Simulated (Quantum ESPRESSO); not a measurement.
## Band extrema and thermoelectric coefficients of KCl (Sylvite)

How do electrons and holes move in KCl (Sylvite)? Find the band edges, their curvature and the transport coefficients against doping.

Calculated with Quantum ESPRESSO 7.5; DFT PBEsol, scalar-relativistic, plane waves, PseudoDojo norm-conserving pseudopotentials.

## Step 1: The structure

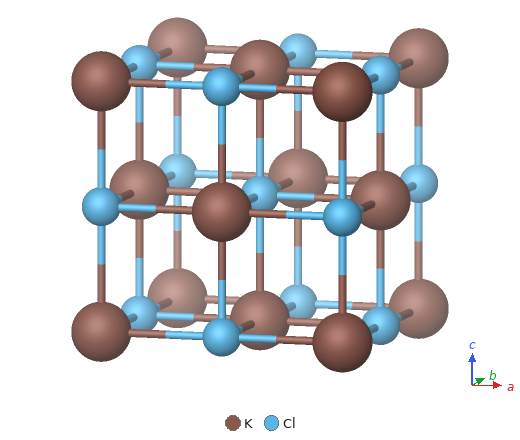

The cell as given, slightly off an axis (potassium brown, chlorine blue). This picture shows the conventional cell, with its axes. Some periodic images of atoms are drawn too.

## Step 2: A first look on a coarse mesh

A cheap first run: it tells metal from semiconductor and sets the mesh and the occupations of what follows.

Input file probe.in:

```
&control
   calculation = 'scf'
   prefix = 'x'
   outdir = './tmp'
   pseudo_dir = './pseudo'
   tprnfor = .true.
   tstress = .true.
   verbosity = 'high'
/
&system
   ibrav = 0
   nat = 2
   ntyp = 2
   ecutwfc = 74.0
   occupations = 'smearing'
   smearing = 'gaussian'
   degauss = 0.01
/
&electrons
   conv_thr = 1.0d-07
   mixing_beta = 0.7
   electron_maxstep = 100
/
ATOMIC_SPECIES
 K      39.0983  K.upf
 Cl     35.4500  Cl.upf
CELL_PARAMETERS angstrom
     0.000000000    3.146470000    3.146470000
     3.146470000    0.000000000    3.146470000
     3.146470000    3.146470000    0.000000000
ATOMIC_POSITIONS crystal
 K      0.000000000   0.000000000   0.000000000
 Cl     0.500000000   0.500000000   0.500000000
K_POINTS automatic
 6 6 6 0 0 0
```

Run with:

```
OMP_NUM_THREADS=1 mpirun -n 4 pw.x -nk 4 -in probe.in > probe.out
```

The program printed:

```text
Program PWSCF v.7.5

     This program is part of the open-source Quantum ESPRESSO suite
     for quantum simulation of materials; please cite
         "P. Giannozzi et al., J. Phys.:Condens. Matter 21 395502 (2009);
         "P. Giannozzi et al., J. Phys.:Condens. Matter 29 465901 (2017);
         "P. Giannozzi et al., J. Chem. Phys. 152 154105 (2020);
     in publications or presentations arising from this work. More details at

     Message from routine setup:
     using ibrav=0 with symmetry is DISCOURAGED, use correct ibrav instead

     G-vector sticks info
     --------------------
     sticks:   dense  smooth     PW     G-vecs:    dense   smooth      PW
     Sum        1429    1429    421                36085    36085    5673

     Using Slab Decomposition

     bravais-lattice index     =            0
     lattice parameter (alat)  =       8.4089  a.u.
     unit-cell volume          =     420.4336 (a.u.)^3
     number of atoms/cell      =            2
     number of atomic types    =            2
     number of electrons       =        16.00
     number of Kohn-Sham states=           12
     kinetic-energy cutoff     =      74.0000  Ry
     charge density cutoff     =     296.0000  Ry
     scf convergence threshold =      1.0E-07
     mixing beta               =       0.7000
     number of iterations used =            8  plain     mixing
     Exchange-correlation= PBESOL
                           (   1   4  10   8   0   0   0)

     celldm(1)=   8.408867  celldm(2)=   0.000000  celldm(3)=   0.000000
     celldm(4)=   0.000000  celldm(5)=   0.000000  celldm(6)=   0.000000

     crystal axes: (cart. coord. in units of alat)
               a(1) = (   0.000000   0.707107   0.707107 )
               a(2) = (   0.707107   0.000000   0.707107 )
               a(3) = (   0.707107   0.707107   0.000000 )

     reciprocal axes: (cart. coord. in units 2 pi/alat)
               b(1) = ( -0.707107  0.707107  0.707107 )
               b(2) = (  0.707107 -0.707107  0.707107 )
               b(3) = (  0.707107  0.707107 -0.707107 )

     PseudoPot. # 1 for K  read from file:
     ./pseudo/K.upf
     Pseudo is Norm-conserving + core correction, Zval =  9.0
     Using radial grid of 2250 points,  6 beta functions with:
                l(1) =   0
                l(2) =   0
                l(3) =   1
                l(4) =   1
                l(5) =   2
                l(6) =   2

     PseudoPot. # 2 for Cl read from file:
     ./pseudo/Cl.upf
     Pseudo is Norm-conserving + core correction, Zval =  7.0
     Using radial grid of 1028 points,  6 beta functions with:
                l(1) =   0
                l(2) =   0
                l(3) =   1
                l(4) =   1
                l(5) =   2
                l(6) =   2

     atomic species   valence    mass     pseudopotential
     K                 9.00    39.09830     K ( 1.00)
     Cl                7.00    35.45000     Cl( 1.00)

     48 Sym. Ops., with inversion, found

                                    s                        frac. trans.

      isym =  1     identity

 cryst.   s( 1) = (     1          0          0      )
                  (     0          1          0      )
                  (     0          0          1      )

 cart.    s( 1) = (  1.0000000 -0.0000000  0.0000000 )
                  ( -0.0000000  1.0000000  0.0000000 )
                  ( -0.0000000  0.0000000  1.0000000 )

      isym =  2     180 deg rotation - cart. axis [0,0,1]

 cryst.   s( 2) = (     0          1         -1      )
                  (     1          0         -1      )
                  (     0          0         -1      )

 cart.    s( 2) = ( -1.0000000  0.0000000  0.0000000 )
                  (  0.0000000 -1.0000000  0.0000000 )
                  (  0.0000000 -0.0000000  1.0000000 )

      isym =  3     180 deg rotation - cart. axis [0,1,0]

 cryst.   s( 3) = (     0         -1          1      )
                  (     0         -1          0      )
                  (     1         -1          0      )

 cart.    s( 3) = ( -1.0000000 -0.0000000 -0.0000000 )
                  (  0.0000000  1.0000000 -0.0000000 )
                  (  0.0000000  0.0000000 -1.0000000 )

      isym =  4     180 deg rotation - cart. axis [1,0,0]

 cryst.   s( 4) = (    -1          0          0      )
                  (    -1          0          1      )
                  (    -1          1          0      )

 cart.    s( 4) = (  1.0000000  0.0000000 -0.0000000 )
                  ( -0.0000000 -1.0000000 -0.0000000 )
                  ( -0.0000000 -0.0000000 -1.0000000 )

      isym =  5     180 deg rotation - cart. axis [1,1,0]

 cryst.   s( 5) = (    -1          0          1      )
[...]
cart.    s( 5) = ( -0.0000000  1.0000000 -0.0000000 )
[...]
isym =  6     180 deg rotation - cart. axis [1,-1,0]

 cryst.   s( 6) = (     0         -1          0      )
[...]
cart.    s( 6) = (  0.0000000 -1.0000000 -0.0000000 )
[...]
isym =  7      90 deg rotation - cart. axis [0,0,-1]

 cryst.   s( 7) = (     0          1          0      )
[...]
cart.    s( 7) = (  0.0000000  1.0000000  0.0000000 )
[...]
isym =  8      90 deg rotation - cart. axis [0,0,1]

 cryst.   s( 8) = (     1          0         -1      )
[...]
cart.    s( 8) = ( -0.0000000 -1.0000000  0.0000000 )
[...]
isym =  9     180 deg rotation - cart. axis [1,0,1]

 cryst.   s( 9) = (    -1          1          0      )
[...]
cart.    s( 9) = (  0.0000000  0.0000000  1.0000000 )
[...]
isym = 10     180 deg rotation - cart. axis [-1,0,1]

 cryst.   s(10) = (     0          0         -1      )
[...]
cart.    s(10) = ( -0.0000000  0.0000000 -1.0000000 )
[...]
isym = 11      90 deg rotation - cart. axis [0,1,0]

 cryst.   s(11) = (     0          0          1      )
[...]
cart.    s(11) = ( -0.0000000 -0.0000000  1.0000000 )
[...]
isym = 12      90 deg rotation - cart. axis [0,-1,0]

 cryst.   s(12) = (     1         -1          0      )
[...]
cart.    s(12) = (  0.0000000 -0.0000000 -1.0000000 )
[...]
isym = 13     180 deg rotation - cart. axis [0,1,1]

 cryst.   s(13) = (     1          0          0      )
[...]
cart.    s(13) = ( -1.0000000  0.0000000 -0.0000000 )
[...]
8.2545   9.3265  11.2926  12.0529

     occupation numbers
     1.0000   1.0000   1.0000   1.0000   1.0000   1.0000   1.0000   1.0000
     0.0000   0.0000   0.0000   0.0000

          k = 0.2357 0.0000-0.0000 (  4516 PWs)   bands (ev):

   -26.2024 -11.2971  -9.7473  -9.7473  -9.6608   0.4141   0.7661   0.7661
     6.6439   8.4466   9.8191   9.8191

     occupation numbers
     1.0000   1.0000   1.0000   1.0000   1.0000   1.0000   1.0000   1.0000
     0.0000   0.0000   0.0000   0.0000

          k = 0.3536 0.1179-0.1179 (  4549 PWs)   bands (ev):

   -26.1978 -11.3339  -9.7570  -9.7547  -9.6184   0.1128   0.6045   0.6535
     7.6320   8.2832  10.5474  10.7697

     occupation numbers
     1.0000   1.0000   1.0000   1.0000   1.0000   1.0000   1.0000   1.0000
     0.0000   0.0000   0.0000   0.0000

          k =-0.2357-0.4714 0.4714 (  4514 PWs)   bands (ev):

   -26.1942 -11.3727  -9.7705  -9.7547  -9.5676  -0.0865   0.4530   0.5302
     8.3329   9.0479  11.0249  11.2953

     occupation numbers
     1.0000   1.0000   1.0000   1.0000   1.0000   1.0000   1.0000   1.0000
     0.0000   0.0000   0.0000   0.0000

          k =-0.1179-0.3536 0.3536 (  4518 PWs)   bands (ev):

   -26.1951 -11.3771  -9.7807  -9.7429  -9.5545  -0.0640   0.5048   0.5143
     8.2837   8.9909  10.6801  10.8067

     occupation numbers
     1.0000   1.0000   1.0000   1.0000   1.0000   1.0000   1.0000   1.0000
     0.0000   0.0000   0.0000   0.0000

          k = 0.0000-0.2357 0.2357 (  4535 PWs)   bands (ev):

[...]
occupation numbers
[...]
k = 0.4714 0.0000-0.0000 (  4528 PWs)   bands (ev):

[...]
occupation numbers
[...]
k =-0.1179-0.5893 0.5893 (  4508 PWs)   bands (ev):

[...]
occupation numbers
[...]
k =-0.0000-0.4714 0.4714 (  4504 PWs)   bands (ev):

[...]
occupation numbers
[...]
k =-0.7071 0.0000 0.0000 (  4488 PWs)   bands (ev):

   -26.1918 -11.1505  -9.8807  -9.7908  -9.7908   0.1644   0.6097   0.6097
     7.2355   9.0568  10.7374  11.3596

     occupation numbers
     1.0000   1.0000   1.0000   1.0000   1.0000   1.0000   1.0000   1.0000
     0.0000   0.0000   0.0000   0.0000

          k =-0.2357-0.4714 0.7071 (  4520 PWs)   bands (ev):

   -26.1943 -11.3112  -9.7966  -9.7694  -9.6277   0.0631   0.5144   0.5287
     8.2270   8.5223  10.6317  11.4067

     occupation numbers
     1.0000   1.0000   1.0000   1.0000   1.0000   1.0000   1.0000   1.0000
     0.0000   0.0000   0.0000   0.0000

          k =-0.1179-0.3536 0.5893 (  4524 PWs)   bands (ev):

   -26.1925 -11.2980  -9.8127  -9.7939  -9.6210   0.1065   0.3882   0.4744
     8.6481   8.9018  10.4581  10.7532

     occupation numbers
     1.0000   1.0000   1.0000   1.0000   1.0000   1.0000   1.0000   1.0000
     0.0000   0.0000   0.0000   0.0000

          k =-0.7071 0.2357 0.0000 (  4496 PWs)   bands (ev):

   -26.1917 -11.2231  -9.8582  -9.8132  -9.6803   0.2516   0.4041   0.4705
     7.9615   9.6253   9.7909  10.9037

     occupation numbers
     1.0000   1.0000   1.0000   1.0000   1.0000   1.0000   1.0000   1.0000
     0.0000   0.0000   0.0000   0.0000

     the Fermi energy is     3.1684 ev

!    total energy              =     -92.99774543 Ry
     estimated scf accuracy    <          1.7E-10 Ry
     smearing contrib. (-TS)   =      -0.00000000 Ry
     internal energy E=F+TS    =     -92.99774543 Ry

     The total energy is F=E-TS. E is the sum of the following terms:
     one-electron contribution =     -29.50078436 Ry
     hartree contribution      =      19.79286940 Ry
     xc contribution           =     -21.62295042 Ry
     ewald contribution        =     -61.66688004 Ry

     convergence has been achieved in   7 iterations

     Forces acting on atoms (cartesian axes, Ry/au):

     atom    1 type  1   force =    -0.00000000   -0.00000000    0.00000000
     atom    2 type  2   force =    -0.00000000   -0.00000000    0.00000000
     The non-local contrib.  to forces
     atom    1 type  1   force =     0.00000000    0.00000000   -0.00000000
     atom    2 type  2   force =    -0.00000000    0.00000000    0.00000000
     The ionic contribution  to forces
     atom    1 type  1   force =     0.00000000    0.00000000    0.00000000
     atom    2 type  2   force =     0.00000000   -0.00000000    0.00000000
     The local contribution  to forces
     atom    1 type  1   force =     0.00000000   -0.00000000   -0.00000000
     atom    2 type  2   force =    -0.00000000   -0.00000000   -0.00000000
     The core correction contribution to forces
     atom    1 type  1   force =    -0.00000000   -0.00000000    0.00000000
     atom    2 type  2   force =    -0.00000000    0.00000000   -0.00000000
     The Hubbard contrib.    to forces
     atom    1 type  1   force =     0.00000000    0.00000000    0.00000000
     atom    2 type  2   force =     0.00000000    0.00000000    0.00000000
     The SCF correction term to forces
     atom    1 type  1   force =    -0.00000000    0.00000000    0.00000000
     atom    2 type  2   force =    -0.00000000    0.00000000    0.00000000

     Total force =     0.000000     Total SCF correction =     0.000000

     Computing stress (Cartesian axis) and pressure

          total   stress  (Ry/bohr**3)                   (kbar)     P=       -4.24
  -0.00002885   0.00000000   0.00000000           -4.24        0.00        0.00
   0.00000000  -0.00002885   0.00000000            0.00       -4.24        0.00
   0.00000000   0.00000000  -0.00002885            0.00        0.00       -4.24

     kinetic stress (kbar)   7401.80      0.00      0.00
                                0.00   7401.80     -0.00
                                0.00     -0.00   7401.80

     local   stress (kbar)  -6429.78     -0.00      0.00
                               -0.00  -6429.78     -0.00
                                0.00     -0.00  -6429.78

     nonloc. stress (kbar)   5917.69      0.00      0.00
                                0.00   5917.69      0.00
                                0.00      0.00   5917.69

     hartree stress (kbar)   2308.44      0.00      0.00
                                0.00   2308.44      0.00
                                0.00      0.00   2308.44

     exc-cor stress (kbar)    625.41     -0.00      0.00
                               -0.00    625.41      0.00
                                0.00      0.00    625.41

     corecor stress (kbar)  -2635.62     -0.00     -0.00
                               -0.00  -2635.62      0.00
                               -0.00      0.00  -2635.62

     ewald   stress (kbar)  -7192.19      0.00      0.00
                                0.00  -7192.19      0.00
                                0.00      0.00  -7192.19

     hubbard stress (kbar)      0.00      0.00      0.00
                                0.00      0.00      0.00
                                0.00      0.00      0.00

     DFT-D   stress (kbar)      0.00      0.00      0.00
[...]
XDM     stress (kbar)      0.00      0.00      0.00
[...]
dft-nl  stress (kbar)      0.00      0.00      0.00
                                0.00      0.00      0.00
                                0.00      0.00      0.00

     TS-vdW  stress (kbar)      0.00      0.00      0.00
                                0.00      0.00      0.00
                                0.00      0.00      0.00

     MDB     stress (kbar)      0.00      0.00      0.00
                                0.00      0.00      0.00
                                0.00      0.00      0.00

     3D-RISM stress (kbar)      0.00      0.00      0.00
                                0.00      0.00      0.00
                                0.00      0.00      0.00

     Writing all to output data dir ./tmp/x.save/ :
     XML data file, charge density, pseudopotentials, collected wavefunctions

   JOB DONE.
```

Run time: 5.5 s. Hardware: 4 MPI ranks of AMD EPYC 7R32 (Zen 2), shared host; peak memory 0.08 GiB; 19 s of CPU time.

This step gave:

```
free energy                  : -1265.2988 eV
energy per atom              : -632.6494 eV
volume per atom              : 31.15 Å³
pressure                     : -0.4240 GPa
gap on the ground-state mesh : 5.027 eV
```

The cell starts near rest (-0.4 GPa), and the mesh shows a gap of 5.03 eV.

(Continued in part 2 of 3.)

[Launcher and loader lines and one remark on files are left out of these logs.]

[Logs are printed without paths, hosts, clocks, repeated set-up lines and the standing remarks that a program may print on its own settings, such as how far it seeks lower states.]

[Hosts, paths, dates, database ids (printed as entryN), source tags and the programs' standing remarks are cut or masked in the printed files.]
